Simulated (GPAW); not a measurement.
# Core-hole calculation of the O K edge in NaHO (P2_1), part 2 of 3

Aim: the near-edge shape at the O K edge of NaHO (P2_1), and what the core hole does to it.

GPAW 26.7.0; X-ray absorption from dipole matrix elements to empty bands, plane-wave PAW LDA.

So far. Step 2 (The field without a hole): The mesh shows a gap of 3.43 eV, so the hole is first treated in a charged cell, without the excited electron. Step 3 (Spectrum without a core hole, O atom 3): Main maxima below 24 eV (height): 6.8 eV (2.47), 13.3 eV (1.03) and 20.9 eV (1.11). A K edge sees empty p states on the absorber.

### Step 5. Spectrum with FCH, O atom 3

The holes are 4.8 Å apart. In GPAW the data set carries the hole's charge, so charge=0 means a charged cell and charge=-1 a neutral one. The excited electron is left out and a uniform background balances the charge. After the field has converged, empty bands are computed with the density fixed and the dipole matrix elements are summed.

Contents of xas.py:

```python
import numpy as np
from ase import Atoms
from ase.parallel import parprint, paropen
from gpaw import GPAW, PW, FermiDirac, Mixer, MixerDif, setup_paths
from gpaw.test import gen
setup_paths.insert(0, '.')
gen('O', name='fch1s', xcname='LDA', corehole=(1, 0, 1), write_xml=True)
from gpaw.mpi import world
world.barrier()

atoms = Atoms('Na4O4H4',
    cell=[[-3.42586997, 3.3464428, 0],
     [-3.42586997, -3.3464428, 0],
     [1.85124672, 0, 5.05565968]],
    scaled_positions=[[0.07522427, 0.77862093, 0.69438083],
     [0.57522427, 0.27862093, 0.69438083],
     [0.47137907, 0.67477572, 0.30561917],
     [0.97137907, 0.17477572, 0.30561917],
     [0.93892385, 0.66512115, 0.23872416],
     [0.43892385, 0.16512114, 0.23872416],
     [0.58487886, 0.81107615, 0.76127584],
     [0.08487885, 0.31107615, 0.76127584],
     [0.98244862, 0.55289468, 0.07654379],
     [0.48244862, 0.05289468, 0.07654379],
     [0.69710532, 0.76755138, 0.92345621],
     [0.19710532, 0.26755138, 0.92345621]],
    pbc=True)
atoms.calc = calc = GPAW(legacy_gpaw=True, mode=PW(500, force_complex_dtype=True), xc='LDA', setups={4: 'fch1s'},
    kpts={'size': (4, 4, 4), 'gamma': True}, occupations=FermiDirac(0.02),
    charge=0, mixer=Mixer(0.1, 5, 50), maxiter=150,
    convergence={'density': 0.0001, 'eigenstates': 1e-6}, txt='scf.txt')
energy = atoms.get_potential_energy() + calc.get_reference_energy()
ef = calc.get_fermi_level()
out = dict(energy=energy, fermi=ef, forces=atoms.get_forces().tolist())
parprint(f'all-electron energy {energy:.4f} eV, Fermi level {ef:.4f} eV')
ev = np.array([[calc.get_eigenvalues(k, s) for k in range(len(calc.get_ibz_k_points()))] for s in range(calc.get_number_of_spins())])
out['homo'], out['lumo'], out['counts'] = ev[ev < ef].max(), ev[ev > ef].min(), sorted(set((ev < ef).sum((0, 2)).tolist()))
out['filled'] = (ev[:, 0] < ef).sum(1).tolist()

from ase.units import Ha
from gpaw.xas import dipole_matrix_elements
nb = int(calc.get_number_of_electrons() / 2) + 72
top, nb = nb, nb + 8 + nb // 12
nscf = calc.fixed_density(kpts={'size': (5, 5, 5), 'gamma': True}, nbands=nb,
    convergence={'bands': top, 'eigenstates': 5e-3}, maxiter=60, txt='nscf.txt')
cell = atoms.cell.array
ops = [cell.T @ U.T @ np.linalg.inv(cell.T) for U in nscf.wfs.kd.symmetry.op_scc]
filled = [28]  # bands filled in the ground state, by spin
E = np.arange(-6, 34, 0.1)
fwhm = np.interp(E, [4, 25], [0.9, 3.5])
Y, X, zero, highest = 0, 0, 1e9, 1e9
for spin in range(nscf.get_number_of_spins()):
    wfs = nscf.wfs
    mine = wfs.bd.get_slice()  # this rank's bands
    A = dipole_matrix_elements(wfs.setups[4])
    eps = np.zeros((wfs.kd.nibzkpts, nb))
    d = np.zeros((3, A.shape[1], wfs.kd.nibzkpts, nb), complex)
    for kpt in wfs.kpt_u:
        if kpt.s == spin and 4 in kpt.P_ani:
            eps[kpt.k, mine] = kpt.eps_n * Ha
            d[:, :, kpt.k, mine] = (kpt.weight * wfs.nspins / 2) ** 0.5 * np.inner(A, kpt.P_ani[4])
    world.sum(eps)
    world.sum(d)
    T = np.einsum('amkn,bmkn->abkn', d, d.conj()).real
    T = sum(np.einsum('ai,ijkn,bj->abkn', R, T, R) for R in ops) / len(ops)
    empty = np.ones_like(eps, bool) & (np.arange(nb) >= filled[spin])
    zero, highest = min(zero, eps[empty].min()), min(highest, eps[:, top - 1].min())
    lines = [(eps, T, empty)] if spin == 0 else lines + [(eps, T, empty)]
for eps, T, empty in lines:
    f = np.einsum('aakn->akn', T).reshape(3, -1)
    x = eps.ravel() - zero
    w = np.interp(x, E, fwhm) / 2.35482
    g = np.exp(-0.5 * ((E[:, None] - x) / w) ** 2) / (w * (2 * np.pi) ** 0.5)
    Y = Y + (f * empty.ravel()) @ g.T
    X = X + (f * ~empty.ravel()) @ g.T
out.update(E=E.round(2).tolist(), xas=Y.tolist(), xes=X.tolist(), zero=zero, valid=highest - zero, nk=len(eps), nb=nb)
for i in range(0, len(E), 10):
    parprint(f'{E[i]:7.2f}', *(f'{v:10.3e}' for v in Y[:, i]))
import json
with paropen('out.json', 'w') as f:
    json.dump(out, f)
```

Run with:

```sh
$ OMP_NUM_THREADS=1 mpirun -n 4 gpaw python xas.py
```

Numbers of over 12 decimals in the logs are rounded to 6 here.

The log of the run:

```text
Input parameters:
  convergence: {density: 0.0001,
                eigenstates: 1e-06}
  kpts: {gamma: True,
         size: (4, 4, 4)}
  maxiter: 150
  mixer: {backend: pulay,
          beta: 0.1,
          method: separate,
          nmaxold: 5,
          weight: 50}
  mode: {ecut: 500.0,
         force_complex_dtype: True,
         name: pw}
  occupations: {fixmagmom: False,
                name: fermi-dirac,
                width: 0.02}
  setups: {4: fch1s}

Initialize ...

[... PAW data sets ...]

Reference energy: -25204.315558  # eV

Spin-paired calculation

[... convergence settings ...]
Symmetries present (total): 1
  [... symmetry matrices ...]

64 k-points: 4 x 4 x 4 Monkhorst-Pack grid + [1/8,1/8,1/8]
36 k-points in the irreducible part of the Brillouin zone
       k-points in crystal coordinates                weights
   0:     0.00000000    0.00000000    0.00000000          1/64
   1:     0.00000000    0.00000000    0.25000000          2/64
   2:     0.00000000    0.00000000    0.50000000          1/64
   3:     0.00000000    0.25000000   -0.25000000          2/64
   4:     0.00000000    0.25000000    0.00000000          2/64
   5:     0.00000000    0.25000000    0.25000000          2/64
   6:     0.00000000    0.25000000    0.50000000          2/64
   7:     0.00000000    0.50000000    0.00000000          1/64
   8:     0.00000000    0.50000000    0.25000000          2/64
   9:     0.00000000    0.50000000    0.50000000          1/64
          ...
  35:     0.50000000    0.50000000    0.50000000          1/64

Wave functions: Plane wave expansion
  Cutoff energy: 500.000 eV
  Number of coefficients (min, max): 2928, 2972
  Pulay-stress correction: 0.000000 eV/Ang^3 (de/decut=0.000000)
  Using FFTW library
  Wavefunction extrapolation:
    Improved wavefunction reuse through dual PAW basis

Occupation numbers: Fermi-Dirac:
  width: 0.0200  # eV

Eigensolver
   Davidson(niter=2)

Densities:
  Coarse grid: 25*25*28 grid
  Fine grid: 50*50*56 grid
  Total Charge: 1.000000

Density mixing:
  Method: separate
  Backend: pulay
  Linear mixing parameter: 0.1
  old densities: 5
  Width of damping distribution: 1.1
  Damping of long wavelength oscillations: 50

[... Hamiltonian set-up ...]
Number of atoms: 12
Number of atomic orbitals: 48
Number of bands in calculation: 38
Number of valence electrons: 56
Bands to converge: occupied

... initialized

Initializing position-dependent things.

Density initialized from atomic densities
Creating initial wave functions:
  38 bands from LCAO basis set

             H    Na  H
             O       O
               NNa
          O       O
          H  Na   H

Atomic positions and initial magnetic moments

Positions:
   0 Na    -1.639692   -2.353877    3.510553    ( 0.0000,  0.0000,  0.0000)
   1 Na    -1.639692    0.992566    3.510553    ( 0.0000,  0.0000,  0.0000)
   2 Na    -3.360801   -0.680655    1.545107    ( 0.0000,  0.0000,  0.0000)
   3 Na    -3.360801    2.665788    1.545107    ( 0.0000,  0.0000,  0.0000)
   4 O     -5.053312    0.916265    1.206908    ( 0.0000,  0.0000,  0.0000)
   5 O     -1.627442    0.916265    1.206908    ( 0.0000,  0.0000,  0.0000)
   6 O     -3.373051   -0.756956    3.848752    ( 0.0000,  0.0000,  0.0000)
   7 O      0.052819   -0.756956    3.848752    ( 0.0000,  0.0000,  0.0000)
   8 H     -5.118185    1.437478    0.386979    ( 0.0000,  0.0000,  0.0000)
   9 H     -1.692315    1.437478    0.386979    ( 0.0000,  0.0000,  0.0000)
  10 H     -3.308178   -0.235744    4.668680    ( 0.0000,  0.0000,  0.0000)
  11 H      0.117692   -0.235744    4.668680    ( 0.0000,  0.0000,  0.0000)

Unit cell:
           periodic     x           y           z      points  spacing
  1. axis:    yes   -3.425870    3.346443    0.000000    25     0.1855
  2. axis:    yes   -3.425870   -3.346443    0.000000    25     0.1855
  3. axis:    yes    1.851247    0.000000    5.055660    28     0.1806

  Lengths:   4.789078   4.789078   5.383940
  Angles:  104.239197 104.239197  88.656107

Effective grid spacing dv^(1/3) = 0.1878

iter:   1   -83.746130
iter:   2   -81.133078   -1.15  -1.03
iter:   3   -77.639689   -1.13  -1.11
iter:   4   -77.318319   -2.11  -1.34
iter:   5   -77.197869   -2.18  -1.50
iter:   6   -77.162631   -2.51  -2.11
iter:   7   -77.159665   -4.12  -2.37
iter:   8   -77.152933c  -3.51  -2.39
iter:   9   -77.156084c  -3.60  -2.71
iter:  10   -77.151751c  -4.05  -2.58
iter:  11   -77.151573c  -4.64  -3.06
iter:  12   -77.151538c  -5.87  -3.44
iter:  13   -77.151526c  -6.30c -3.61
iter:  14   -77.151515c  -6.44c -3.73
iter:  15   -77.151512c  -6.91c -3.92
iter:  16   -77.151510c  -7.26c -4.00c

Converged after 16 iterations.

Dipole moment: (-0.220296, 2.363859, -0.765412) |e|*Ang

Energy contributions relative to reference atoms: (reference = -25204.315558)

Kinetic:        +52.482325
Potential:      -67.382160
External:        +0.000000
XC:             -62.213758
Entropy (-ST):   -0.000000
Local:           -0.037917
SIC:             +0.000000
--------------------------
Free energy:    -77.151510
Extrapolated:   -77.151510

Showing only first 2 kpts
 Kpt  Band  Eigenvalues  Occupancy
  0    26     -0.10934    2.00000
  0    27      0.07291    2.00000
  0    28      3.10177    0.00000
  0    29      8.17073    0.00000

  1    26     -0.19004    2.00000
  1    27      0.10380    2.00000
  1    28      3.70585    0.00000
[...]
Fermi level: 0.60514

Gap: 2.965 eV
Transition (v -> c):
  (s=0, k=2, n=27, [0.00, 0.00, 0.50]) -> (s=0, k=0, n=28, [0.00, 0.00, 0.00])
Direct/indirect transitions are different
Direct gap: 3.029 eV
Transition at: (s=0, k=0, n=27, [0.00, 0.00, 0.00])

Forces in eV/Ang:
  0 Na   -0.11130    0.02592    0.38720
  1 Na    0.12952    0.03694   -0.23187
  2 Na   -0.04355    0.07114    0.27590
  3 Na    0.03653    0.04677    0.23859
  4 O     0.02232   -0.14695    0.61626
  5 O     0.06843   -0.53569    0.73150
  6 O    -0.05317   -0.13632   -0.20921
  7 O     0.01315   -1.41970    0.20352
  8 H    -0.09646    0.88237   -1.61368
  9 H    -0.04660    0.35391   -0.99164
 10 H     0.04529   -0.06711   -0.08594
 11 H     0.03322    0.89340    0.68508
Scalar-relativistic atomic LDA calculation for O (Oxygen, Z=8)
Core hole in 1s state (1s occupation: 1.0)
300 radial gridpoints.
|------------------------------------------------|
|------------------------------------------------|
[... the atom generator's iteration count ...]

Energy contributions:
-------------------------
Kinetic:      +54.046737
XC:            -5.876031
Potential:   -102.458324
-------------------------
Total:        -54.287618

state      eigenvalue         ekin         rmax
-----------------------------------------------
1s^1.0 :   -21.731873    30.611423        0.127
2s^2.0 :    -1.594915     4.066245        0.801
2p^4.0 :    -1.067100     3.825706        0.682
-----------------------------------------------
(units: Bohr and Hartree)

Generating PAW setup
Kinetic energy of the core from tauc = 30.636371
Cutoffs:
rc(s)=1.300
rc(p)=1.130
rc(d)=1.170
rc(vbar)=1.300
rc(comp)=1.260
rc(nct)=1.300

Kinetic energy of the core states: 30.611423
Charge: 1.0
Core electrons: 1.0
Valence electrons: 6.0
Pseudo-core charge: 0.000198
Shape function alpha=6.299
Pseudo-electron charge 5.280306
state    eigenvalue         norm
--------------------------------
2s(2) :    -1.594915     1.065643
*s    :    -0.594915
2p(4) :    -1.067100     0.787205
*p    :    -0.067100
*d    :     0.000000
--------------------------------

Diagonalizing with gridspacing h=0.050

state   all-electron     PAW
-------------------------------
2s:      -1.594915    -1.596334
2p:      -1.067100    -1.073375
*d:                   -0.060686
*f:                   -0.013559
-------------------------------
all-electron energy -25281.4671 eV, Fermi level 0.6051 eV
[...]
31.00  3.589e-05  5.034e-05  3.779e-05
  32.00  3.826e-05  5.008e-05  4.021e-05
  33.00  3.955e-05  4.676e-05  3.978e-05
```

Elapsed: 89 s, on 4 MPI ranks of AMD EPYC 7R43, shared host; peak memory 0.41 GiB; 5.9 min of CPU time.

The O K spectrum, O atom 3, full core hole (charged cell) (energy from the lowest empty level; intensity scaled to a mean of 1 over the first 20 eV; polarised curves are means over the symmetry-equivalent atoms):

```
E (eV)  isotropic  ε ∥ x  ε ∥ y  ε ∥ z
  -2.0       0.00   0.00   0.00   0.00
  -0.5       0.00   0.00   0.00   0.01
   1.0       0.22   0.08   0.16   0.43
   2.5       0.88   0.28   0.70   1.67
   4.0       1.82   1.60   1.55   2.30
   5.5       2.40   1.18   2.60   3.44
   7.0       1.54   1.29   1.79   1.56
   8.5       0.69   0.64   0.89   0.54
  10.0       0.61   0.68   0.52   0.63
  11.5       0.71   0.98   0.41   0.72
  13.0       0.87   0.95   0.75   0.92
  14.5       0.84   0.68   0.84   0.99
  16.0       0.72   0.68   0.65   0.81
  17.5       0.72   0.87   0.63   0.65
  19.0       0.94   1.10   0.95   0.78
  20.5       1.04   1.06   1.03   1.04
  22.0       0.94   0.82   0.90   1.10
  23.5       0.86   0.65   0.84   1.09
  25.0       0.81   0.63   0.76   1.03
  26.5       0.68   0.57   0.62   0.84
  28.0       0.54   0.45   0.54   0.61
  29.5       0.53   0.45   0.64   0.51
  31.0       0.61   0.53   0.74   0.56
```

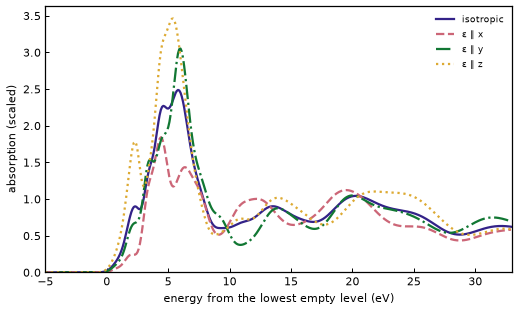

The O K edge, O atom 3, full core hole (charged cell): main maxima at 5.8, 13.5 and 20.3 eV.

Main maxima below 24 eV (height): 5.8 eV (2.49), 13.5 eV (0.90) and 20.3 eV (1.04). 

The hole costs E(hole) − E(ground) = 531.86 eV, and the lowest empty level of the hole cell on the spectrum's mesh lies at 3.10 eV, which puts the zero at 534.96 eV. One term is added: -8.83 eV, since the hole is spin-paired here and a spin-polarised one costs that much less in the free atom (computed apart). The photon energy is then 526.13 eV. The functional and the charged cell's background leave an error in such absolute values: in the free atom LDA prices this hole 4.1 eV below PBE (computed apart), and PBE is itself good to a few eV.

### Step 6. Excitation energy, O atom 3

With the excited electron kept in the cell the system stays neutral, and the energy difference is an excitation energy by itself. In a small cell that electron takes up a good share of the lowest empty band, or all of one, which shifts the value from the true onset.

Changed against the first core-hole run: core hole to XCH, with the smearing that suits a partly filled band.

Contents of scf.py:

```python
import numpy as np
from ase import Atoms
from ase.parallel import parprint, paropen
from gpaw import GPAW, PW, FermiDirac, Mixer, MixerDif, setup_paths
from gpaw.test import gen
setup_paths.insert(0, '.')
gen('O', name='fch1s', xcname='LDA', corehole=(1, 0, 1), write_xml=True)
from gpaw.mpi import world
world.barrier()

atoms = Atoms('Na4O4H4',
    cell=[[-3.42586997, 3.3464428, 0],
     [-3.42586997, -3.3464428, 0],
     [1.85124672, 0, 5.05565968]],
    scaled_positions=[[0.07522427, 0.77862093, 0.69438083],
     [0.57522427, 0.27862093, 0.69438083],
     [0.47137907, 0.67477572, 0.30561917],
     [0.97137907, 0.17477572, 0.30561917],
     [0.93892385, 0.66512115, 0.23872416],
     [0.43892385, 0.16512114, 0.23872416],
     [0.58487886, 0.81107615, 0.76127584],
     [0.08487885, 0.31107615, 0.76127584],
     [0.98244862, 0.55289468, 0.07654379],
     [0.48244862, 0.05289468, 0.07654379],
     [0.69710532, 0.76755138, 0.92345621],
     [0.19710532, 0.26755138, 0.92345621]],
    pbc=True)
atoms.calc = calc = GPAW(legacy_gpaw=True, mode=PW(500, force_complex_dtype=True), xc='LDA', setups={4: 'fch1s'},
    kpts={'size': (4, 4, 4), 'gamma': True}, occupations=FermiDirac(0.04),
    charge=-1, mixer=Mixer(0.1, 5, 50), maxiter=150,
    convergence={'density': 0.0001, 'eigenstates': 1e-6}, txt='scf.txt')
energy = atoms.get_potential_energy() + calc.get_reference_energy()
ef = calc.get_fermi_level()
out = dict(energy=energy, fermi=ef, forces=atoms.get_forces().tolist())
parprint(f'all-electron energy {energy:.4f} eV, Fermi level {ef:.4f} eV')
ev = np.array([[calc.get_eigenvalues(k, s) for k in range(len(calc.get_ibz_k_points()))] for s in range(calc.get_number_of_spins())])
out['homo'], out['lumo'], out['counts'] = ev[ev < ef].max(), ev[ev > ef].min(), sorted(set((ev < ef).sum((0, 2)).tolist()))
out['filled'] = (ev[:, 0] < ef).sum(1).tolist()
import json
with paropen('out.json', 'w') as f:
    json.dump(out, f)
```

Run with:

```sh
$ OMP_NUM_THREADS=1 mpirun -n 4 gpaw python scf.py
```

The log of the run:

```text
Input parameters:
  charge: -1
  convergence: {density: 0.0001,
                eigenstates: 1e-06}
  kpts: {gamma: True,
         size: (4, 4, 4)}
  maxiter: 150
  mixer: {backend: pulay,
          beta: 0.1,
          method: separate,
          nmaxold: 5,
          weight: 50}
  mode: {ecut: 500.0,
         force_complex_dtype: True,
         name: pw}
  occupations: {fixmagmom: False,
[...]
--------------------------------
2s(2) :    -1.594915     1.065643
*s    :    -0.594915
2p(4) :    -1.067100     0.787205
*p    :    -0.067100
*d    :     0.000000
--------------------------------

Diagonalizing with gridspacing h=0.050

state   all-electron     PAW
-------------------------------
2s:      -1.594915    -1.596334
2p:      -1.067100    -1.073375
*d:                   -0.060686
*f:                   -0.013559
-------------------------------
all-electron energy -25277.1525 eV, Fermi level 4.9877 eV
[key lines of the parts left out:]
Converged after 12 iterations.
Dipole moment: (-0.123148, 2.402882, -0.626623) |e|*Ang
Free energy:    -72.838675
Fermi level: 4.98770
```

Elapsed: 20 s, on 4 MPI ranks; peak memory 0.24 GiB; 78 s of CPU time.

The total-energy difference is 536.18 eV. With the free-atom term of -8.83 eV for this edge, the photon energy is 527.35 eV.

### Step 7. Reference energy of the cell

The cell and mesh change for the next run, so it gets a reference energy of its own.

Contents of scf.py:

```python
import numpy as np
from ase import Atoms
from ase.parallel import parprint, paropen
from gpaw import GPAW, PW, FermiDirac, Mixer, MixerDif, setup_paths
from gpaw.test import gen
setup_paths.insert(0, '.')
gen('O', name='nch1s', xcname='LDA', corehole=(1, 0, 0), write_xml=True)
from gpaw.mpi import world
world.barrier()

atoms = Atoms('Na2O2H2',
    cell=[[0, -3.3464428, 0],
     [-3.42586997, 0, 0],
     [1.57462326, 0, -5.05565968]],
    scaled_positions=[[0.70339665, 0.15946437, 0.30561917],
     [0.20339665, 0.84053563, 0.69438083],
     [0.72619729, 0.36532084, 0.76127584],
     [0.22619729, 0.63467916, 0.23872416],
     [0.57044606, 0.45879951, 0.92345621],
     [0.07044606, 0.54120049, 0.07654379]],
    pbc=True)
atoms.calc = calc = GPAW(legacy_gpaw=True, mode=PW(500, force_complex_dtype=True), xc='LDA', setups={2: 'nch1s'},
    kpts={'size': (5, 6, 4), 'gamma': True}, occupations=FermiDirac(0.02),
    charge=0, mixer=Mixer(0.1, 5, 50), maxiter=150,
    convergence={'density': 0.0001, 'eigenstates': 1e-6}, txt='scf.txt')
energy = atoms.get_potential_energy() + calc.get_reference_energy()
ef = calc.get_fermi_level()
out = dict(energy=energy, fermi=ef, forces=atoms.get_forces().tolist())
parprint(f'all-electron energy {energy:.4f} eV, Fermi level {ef:.4f} eV')
ev = np.array([[calc.get_eigenvalues(k, s) for k in range(len(calc.get_ibz_k_points()))] for s in range(calc.get_number_of_spins())])
out['homo'], out['lumo'], out['counts'] = ev[ev < ef].max(), ev[ev > ef].min(), sorted(set((ev < ef).sum((0, 2)).tolist()))
out['filled'] = (ev[:, 0] < ef).sum(1).tolist()
import json
with paropen('out.json', 'w') as f:
    json.dump(out, f)
```

The log of the run:

```text
Input parameters:
  convergence: {density: 0.0001,
                eigenstates: 1e-06}
  kpts: {gamma: True,
         size: (5, 6, 4)}
  maxiter: 150
  mixer: {backend: pulay,
          beta: 0.1,
          method: separate,
          nmaxold: 5,
          weight: 50}
  mode: {ecut: 500.0,
         force_complex_dtype: True,
         name: pw}
  occupations: {fixmagmom: False,
                name: fermi-dirac,
[...]
--------------------------------
2s(2) :    -0.872866     1.079797
*s    :     0.127134
2p(4) :    -0.337925     0.876472
*p    :     0.662075
*d    :     0.000000
--------------------------------

Diagonalizing with gridspacing h=0.050

state   all-electron     PAW
-------------------------------
2s:      -0.872866    -0.873954
2p:      -0.337925    -0.341740
*d:                    0.050276
*f:                    0.077289
-------------------------------
all-electron energy -12906.6655 eV, Fermi level 0.3753 eV
[key lines of the parts left out:]
Converged after 11 iterations.
Dipole moment: (0.000000, 1.696960, 0.000000) |e|*Ang
Free energy:    -29.174366
Fermi level: 0.37531
```

Wall time 12 s (4 MPI ranks); peak memory 0.19 GiB.

[end of part 2 of 3]

[Banner, clock and machine lines of the logs are left out without a mark of their own.]

[Logs are printed without paths, hosts, clocks, repeated set-up lines and the standing remarks that a program may print on its own settings, such as how far it seeks lower states.]

[Hosts, paths, dates, database ids (printed as entryN), source tags and the programs' standing remarks are cut or masked in the printed files.]

[Lists of maxima count a maximum above −3 eV only where it reaches 4 % of the highest in the window and stands out from its surroundings by 2 % of it (1.5 % where it reaches 55 %); shoulders and weaker maxima are passed over, and of the rest the first, up to two pre-edge ones and the few strongest are named.]
